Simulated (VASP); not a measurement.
# Density of states of InBi

InBi in the cubic space group F4̄3m, with a = 6.767 Å. Computed with r²SCAN in VASP (9 × 9 × 9 k-points). The cell is a computed one from the Materials Project. Zero is the Fermi level.

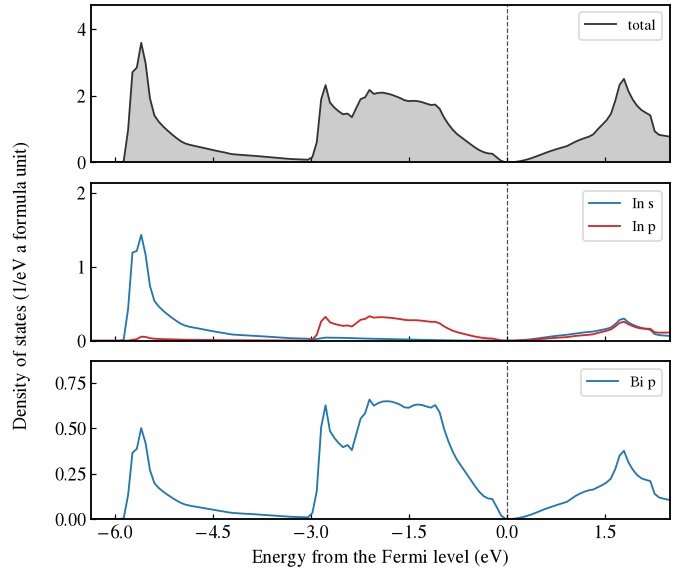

At the Fermi level there are 0.00010 states per eV and formula unit. The Fermi level lies in a dip, since the 2 eV below it average 1.2. The filled states reach without a break from zero down to about −5.9 eV and hold 6 electrons a formula unit. The run's other 22 electrons a formula unit lie deeper. What lies between the atoms' spheres is in the total alone. The run leaves out spin–orbit coupling, which for Bi and In splits and shifts bands noticeably. Whether InBi takes this structure at room conditions isn't tested here.

The run (VASP, SCF and DOS, r2SCAN, InBi, 2 atoms, k-mesh 9×9×9, cutoff 400 eV) took 39 s on 2 MPI ranks of Intel Xeon Platinum 8488C (Sapphire Rapids), shared host.
